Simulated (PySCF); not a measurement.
Geometry relaxation, with input and output: BH₂Cl (part 1 of 3)

System: BH₂Cl.
Method: LC-wPBE/Sapporo-DZP, RKS (PySCF 2.14.0).

The atoms were displaced at random from an optimised geometry. Figures and captions count atoms from 1; the log counts them from 0 in places.

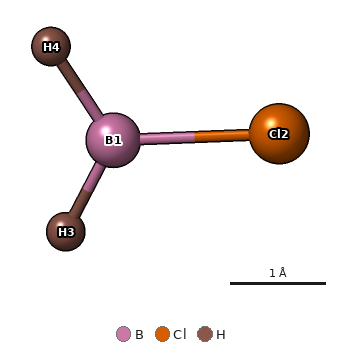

Fig. 1: The input geometry (ball-and-stick view, seen at a tilt; atoms are numbered from 1 in the order of the input).

Input (job.py):
```python
from pyscf import gto, dft
from pyscf.geomopt.geometric_solver import kernel as optimise

mol = gto.Mole()
mol.atom = [
    ('B', (-0.127386, -0.011521, -0.073689)),
    ('Cl', (1.347214, -0.501436, 0.738513)),
    ('H', (-1.111383, -0.530026, 0.184483)),
    ('H', (-0.072747, 0.931547, -0.872045)),
]
mol.spin = 0
mol.charge = 0
mol.max_memory = 1860
mol.basis = 'sapporo-dzp'
mol.verbose = 4
mol.build()

mf = dft.RKS(mol)
mf.xc = 'lc_wpbe'
mf = mf.density_fit(auxbasis='def2-universal-jkfit')
converged, mol_eq = optimise(mf, maxsteps=100)
print('converged:', converged)
print(mol_eq.tostring())

mf.reset(mol_eq)
mol = mol_eq
mf.kernel()
e_final = mf.e_tot
print('E = %.10f Eh' % e_final)
```

Run on 1 thread of Intel Xeon @ 2.50GHz (Skylake/Cascade Lake), 189 GiB of memory available, shared host.

Launched with:
```bash
OMP_NUM_THREADS=1 python job.py
```

Log:
```
PySCF version 2.14.0

[INPUT] num. atoms = 4
[INPUT] num. electrons = 24
[INPUT] charge = 0
[INPUT] spin (= nelec alpha-beta = 2S) = 0
[INPUT] symmetry False subgroup None
[INPUT] Mole.unit = angstrom
[INPUT] Symbol           X                Y                Z      unit          X                Y                Z       unit  Magmom
[INPUT]  1 B     -0.127386000000  -0.011521000000  -0.073689000000 AA   -0.240724652104  -0.021771534681  -0.139252028393 Bohr   0.0
[INPUT]  2 Cl     1.347214000000  -0.501436000000   0.738513000000 AA    2.545865491180  -0.947576708997   1.395587309431 Bohr   0.0
[INPUT]  3 H     -1.111383000000  -0.530026000000   0.184483000000 AA   -2.100209489497  -1.001603978899   0.348622344638 Bohr   0.0
[INPUT]  4 H     -0.072747000000   0.931547000000  -0.872045000000 AA   -0.137471906384   1.760368702160  -1.647926218296 Bohr   0.0

nuclear repulsion = 37.4191959154787
number of shells = 20
number of NR pGTOs = 111
number of NR cGTOs = 42
basis = sapporo-dzp
ecp = {}
Create scanner for <class 'pyscf.df.grad.rks.Gradients'>
Create scanner for <class 'pyscf.df.df_jk.DFRKS'>

#|     Arguments passed to driver run_optimizer():      |#
customengine              <pyscf.geomopt.geometric_solver.PySCFEngine object>
maxiter                   100
----------------------------------------------------------
Custom engine selected.
Bonds will be generated from interatomic distances less than 1.20 times sum of covalent radii
12 internal coordinates being used (instead of 12 Cartesians)
Internal coordinate system (atoms numbered from 1):
Distance 1-2
Distance 1-3
Distance 1-4
Angle 2-1-4
Angle 3-1-4
Out-of-Plane 1-2-3-4
Translation-X 1-4
Translation-Y 1-4
Translation-Z 1-4
Rotation-A 1-4
Rotation-B 1-4
Rotation-C 1-4
<class 'geometric.internal.Distance'> : 3
<class 'geometric.internal.Angle'> : 2
<class 'geometric.internal.OutOfPlane'> : 1
<class 'geometric.internal.TranslationX'> : 1
<class 'geometric.internal.TranslationY'> : 1
<class 'geometric.internal.TranslationZ'> : 1
<class 'geometric.internal.RotationA'> : 1
<class 'geometric.internal.RotationB'> : 1
<class 'geometric.internal.RotationC'> : 1
> ===== Optimization Info: ====
> Job type: Energy minimization
> Maximum number of optimization cycles: 100
> Initial / maximum trust radius (Angstrom): 0.100 / 0.300
> Convergence Criteria:
> Will converge when all 5 criteria are reached:
>  |Delta-E| < 1.00e-06
>  RMS-Grad  < 3.00e-04
>  Max-Grad  < 4.50e-04
>  RMS-Disp  < 1.20e-03
>  Max-Disp  < 1.80e-03
> === End Optimization Info ===

Geometry optimization cycle 1
Cartesian coordinates (Angstrom)
 Atom        New coordinates             dX        dY        dZ
   B  -0.127386  -0.011521  -0.073689    0.000000  0.000000  0.000000
  Cl   1.347214  -0.501436   0.738513    0.000000  0.000000  0.000000
   H  -1.111383  -0.530026   0.184483    0.000000  0.000000 -0.000000
   H  -0.072747   0.931547  -0.872045    0.000000  0.000000  0.000000

WARN: Mole.unit (angstrom) is changed to Bohr

New geometry
   1 B     -0.127386000000  -0.011521000000  -0.073689000000 AA   -0.240724652104  -0.021771534681  -0.139252028393 Bohr
   2 Cl     1.347214000000  -0.501436000000   0.738513000000 AA    2.545865491180  -0.947576708997   1.395587309431 Bohr
   3 H     -1.111383000000  -0.530026000000   0.184483000000 AA   -2.100209489497  -1.001603978899   0.348622344638 Bohr
   4 H     -0.072747000000   0.931547000000  -0.872045000000 AA   -0.137471906384   1.760368702160  -1.647926218296 Bohr

******** <class 'pyscf.scf.hf.DFRKS_Scanner'> ********
method = DFRKS_Scanner
initial guess = minao
damping factor = 0
level_shift factor = 0
DIIS = <class 'pyscf.scf.diis.CDIIS'>
diis_start_cycle = 1
diis_space = 8
diis_damp = 0
SCF conv_tol = 1e-09
SCF conv_tol_grad = None
SCF max_cycles = 50
direct_scf = False
XC library pyscf.dft.libxc version 7.0.0
    S. Lehtola, C. Steigemann, M. J.T. Oliveira, and M. A.L. Marques.,  SoftwareX 7, 1–5 (2018)
XC functionals = lc_wpbe
radial grids:
    Treutler-Ahlrichs [JCP 102, 346 (1995); DOI:10.1063/1.469408] (M4) radial grids

becke partition: Becke, JCP 88, 2547 (1988); DOI:10.1063/1.454033
pruning grids: <function nwchem_prune>
grids dens level: 3
symmetrized grids: False
atomic radii adjust function: <function treutler_atomic_radii_adjust>
small_rho_cutoff = 0
Set gradient conv threshold to 3.16228e-05
Initial guess from minao.
tot grids = 52544
Create RSH-DF object <pyscf.df.df.DF object> for omega=0.4
******** <class 'pyscf.df.df.DF'> ********
auxbasis = auxmol.basis = def2-universal-jkfit
init E= -486.071502797279
  HOMO = -0.356485862256388  LUMO = -0.0513750323604385  gap/eV = 8.30249
cycle= 1 E= -486.05518504031  delta_E= 0.0163  |g|= 0.259  |ddm|= 1.66
  HOMO = -0.404780753040779  LUMO = -0.014610331333563  gap/eV = 10.61708
cycle= 2 E= -486.073174169165  delta_E= -0.018  |g|= 0.165  |ddm|= 0.477
  HOMO = -0.421299233403755  LUMO = 0.0184065399113615  gap/eV = 11.96500
cycle= 3 E= -486.08150608944  delta_E= -0.00833  |g|= 0.0173  |ddm|= 0.183
  HOMO = -0.418811691960535  LUMO = 0.0216892730107241  gap/eV = 11.98664
cycle= 4 E= -486.081709264979  delta_E= -0.000203  |g|= 0.00269  |ddm|= 0.0383
  HOMO = -0.419787771936867  LUMO = 0.0205314795803604  gap/eV = 11.98170
cycle= 5 E= -486.081714834922  delta_E= -5.57e-06  |g|= 0.000574  |ddm|= 0.00864
  HOMO = -0.419643553845353  LUMO = 0.0206699509315764  gap/eV = 11.98154
cycle= 6 E= -486.081715061714  delta_E= -2.27e-07  |g|= 0.000151  |ddm|= 0.0022
  HOMO = -0.419681198937645  LUMO = 0.0206663240222045  gap/eV = 11.98247
cycle= 7 E= -486.081715073019  delta_E= -1.13e-08  |g|= 3.33e-05  |ddm|= 0.000449
  HOMO = -0.419678593090531  LUMO = 0.0206725979740008  gap/eV = 11.98257
cycle= 8 E= -486.081715073783  delta_E= -7.64e-10  |g|= 5.29e-06  |ddm|= 0.000134
  HOMO = -0.419678781348619  LUMO = 0.0206723409304255  gap/eV = 11.98256
Extra cycle  E= -486.08171507381  delta_E= -2.71e-11  |g|= 2.11e-06  |ddm|= 1.36e-05
converged SCF energy = -486.08171507381

******** <class 'pyscf.grad.rhf.Gradients_Scanner'> for <class 'pyscf.scf.hf.DFRKS_Scanner'> ********
unit = Eh/Bohr
grid_response = False
--------------- DFRKS_Scanner gradients ---------------
         x                y                z
0 B    -0.0322585537    -0.0293460586     0.0134308181
1 Cl     0.0065543020    -0.0013068252     0.0040920749
2 H     0.0272410788     0.0178556396    -0.0081544381
3 H    -0.0015366139     0.0127882791    -0.0093970750
----------------------------------------------
cycle 1: E = -486.081715074  dE = -486.082  norm(grad) = 0.0593734
Step    0 : Gradient = 2.969e-02/4.563e-02 (rms/max) Energy = -486.0817150738
Hessian Eigenvalues: 4.50000e-02 5.00000e-02 5.00000e-02 ... 2.21614e-01 2.94506e-01 3.01680e-01

Geometry optimization cycle 2
Cartesian coordinates (Angstrom)
 Atom        New coordinates             dX        dY        dZ
   B  -0.125045   0.051625  -0.047582    0.002341  0.063146  0.026107
  Cl   1.334848  -0.503611   0.718501   -0.012366 -0.002175 -0.020012
   H  -1.125665  -0.571574   0.186579   -0.014282 -0.041548  0.002096
   H  -0.048449   0.912504  -0.879024    0.024298 -0.019043 -0.006979
New geometry
   1 B     -0.125045476164   0.051625016813  -0.047582160416 AA   -0.236301703066   0.097557142953  -0.089917251601 Bohr
   2 Cl     1.334847737780  -0.503611460824   0.718500829815 AA    2.522496642400  -0.951687734149   1.357769788623 Bohr
   3 H     -1.125664772253  -0.571573976053   0.186579015494 AA   -2.127198127630  -1.080118274668   0.352583239874 Bohr
   4 H     -0.048448517026   0.912503952372  -0.879024075562 AA   -0.091554428321   1.724382557566  -1.661114759711 Bohr

******** <class 'pyscf.scf.hf.DFRKS_Scanner'> ********
method = DFRKS_Scanner
initial guess = minao
damping factor = 0
level_shift factor = 0
DIIS = <class 'pyscf.scf.diis.CDIIS'>
diis_start_cycle = 1
diis_space = 8
diis_damp = 0
SCF conv_tol = 1e-09
SCF conv_tol_grad = None
SCF max_cycles = 50
direct_scf = False
XC library pyscf.dft.libxc version 7.0.0
    S. Lehtola, C. Steigemann, M. J.T. Oliveira, and M. A.L. Marques.,  SoftwareX 7, 1–5 (2018)
XC functionals = lc_wpbe
radial grids:
    Treutler-Ahlrichs [JCP 102, 346 (1995); DOI:10.1063/1.469408] (M4) radial grids

becke partition: Becke, JCP 88, 2547 (1988); DOI:10.1063/1.454033
pruning grids: <function nwchem_prune>
grids dens level: 3
symmetrized grids: False
atomic radii adjust function: <function treutler_atomic_radii_adjust>
small_rho_cutoff = 0
Set gradient conv threshold to 3.16228e-05
tot grids = 52544
Create RSH-DF object <pyscf.df.df.DF object> for omega=0.4
******** <class 'pyscf.df.df.DF'> ********
auxbasis = auxmol.basis = def2-universal-jkfit
init E= -486.082122922681
  HOMO = -0.419273546463299  LUMO = 0.0190132870862936  gap/eV = 11.92639
cycle= 1 E= -486.083456291306  delta_E= -0.00133  |g|= 0.0189  |ddm|= 0.0762
  HOMO = -0.418678225684188  LUMO = 0.0216608344286908  gap/eV = 11.98224
cycle= 2 E= -486.083622848371  delta_E= -0.000167  |g|= 0.00528  |ddm|= 0.0287
  HOMO = -0.418414709689874  LUMO = 0.0210075976966073  gap/eV = 11.95729
cycle= 3 E= -486.083635578231  delta_E= -1.27e-05  |g|= 0.00207  |ddm|= 0.00893
  HOMO = -0.418682967331041  LUMO = 0.021121936429926  gap/eV = 11.96770
cycle= 4 E= -486.083637839665  delta_E= -2.26e-06  |g|= 0.000591  |ddm|= 0.00398
  HOMO = -0.418640750952453  LUMO = 0.0210476036373728  gap/eV = 11.96453
cycle= 5 E= -486.083638118895  delta_E= -2.79e-07  |g|= 0.000181  |ddm|= 0.0017
  HOMO = -0.418644356354053  LUMO = 0.0210750469368506  gap/eV = 11.96537
cycle= 6 E= -486.083638133851  delta_E= -1.5e-08  |g|= 4.09e-05  |ddm|= 0.000317
  HOMO = -0.418645382700229  LUMO = 0.0210727327893925  gap/eV = 11.96534
cycle= 7 E= -486.083638135819  delta_E= -1.97e-09  |g|= 8.01e-06  |ddm|= 0.000155
  HOMO = -0.41864568908756  LUMO = 0.0210731113359839  gap/eV = 11.96536
cycle= 8 E= -486.083638135906  delta_E= -8.67e-11  |g|= 1.76e-06  |ddm|= 2.51e-05
  HOMO = -0.418645880225189  LUMO = 0.0210729167069954  gap/eV = 11.96536
Extra cycle  E= -486.083638135909  delta_E= -2.96e-12  |g|= 8.22e-07  |ddm|= 4.08e-06
converged SCF energy = -486.083638135909

******** <class 'pyscf.grad.rhf.Gradients_Scanner'> for <class 'pyscf.scf.hf.DFRKS_Scanner'> ********
unit = Eh/Bohr
grid_response = False
--------------- DFRKS_Scanner gradients ---------------
         x                y                z
0 B    -0.0012272544     0.0098450269     0.0062284902
1 Cl    -0.0004056328    -0.0026809918    -0.0014536138
2 H     0.0014616284    -0.0036403702    -0.0022291279
3 H     0.0001551008    -0.0035105200    -0.0025494882
----------------------------------------------
cycle 2: E = -486.083638136  dE = -0.00192306  norm(grad) = 0.0136343
Step    1 : Displace = 4.519e-02/6.820e-02 (rms/max) Trust = 1.000e-01 (=) Grad = 6.817e-03/1.171e-02 (rms/max) E (change) = -486.0836381359 (-1.923e-03) Quality = 0.655
Hessian Eigenvalues: 4.99991e-02 5.00000e-02 5.00000e-02 ... 2.27849e-01 2.78833e-01 3.01389e-01

Geometry optimization cycle 3
Cartesian coordinates (Angstrom)
 Atom        New coordinates             dX        dY        dZ
   B  -0.100101  -0.022111  -0.137637    0.024945 -0.073736 -0.090055
  Cl   1.331398  -0.471191   0.728974   -0.003450  0.032421  0.010473
   H  -1.155566  -0.547868   0.222237   -0.029902  0.023706  0.035658
   H  -0.039547   0.929906  -0.834348    0.008902  0.017402  0.044676
New geometry
   1 B     -0.100100516564  -0.022110894457  -0.137637143378 AA   -0.189162561234  -0.041783534894  -0.260096505552 Bohr
   2 Cl     1.331397877929  -0.471190891945   0.728974084619 AA    2.515977352113  -0.890421738165   1.377561371835 Bohr
   3 H     -1.155566381937  -0.547867609635   0.222236648263 AA   -2.183703980615  -1.035319734729   0.419966400058 Bohr
   4 H     -0.039547003389   0.929905587441  -0.834348372242 AA   -0.074733005453   1.757266881966  -1.576689916014 Bohr

******** <class 'pyscf.scf.hf.DFRKS_Scanner'> ********
method = DFRKS_Scanner
initial guess = minao
damping factor = 0
level_shift factor = 0
DIIS = <class 'pyscf.scf.diis.CDIIS'>
diis_start_cycle = 1
diis_space = 8
diis_damp = 0
SCF conv_tol = 1e-09
SCF conv_tol_grad = None
SCF max_cycles = 50
direct_scf = False
XC library pyscf.dft.libxc version 7.0.0
    S. Lehtola, C. Steigemann, M. J.T. Oliveira, and M. A.L. Marques.,  SoftwareX 7, 1–5 (2018)
XC functionals = lc_wpbe
radial grids:
    Treutler-Ahlrichs [JCP 102, 346 (1995); DOI:10.1063/1.469408] (M4) radial grids
```

The PySCF run behind this (4 atoms in its input) took 47 s of wall time on one thread of Intel Xeon at 2.5 GHz (Skylake/Cascade Lake). The machine was shared with other jobs.
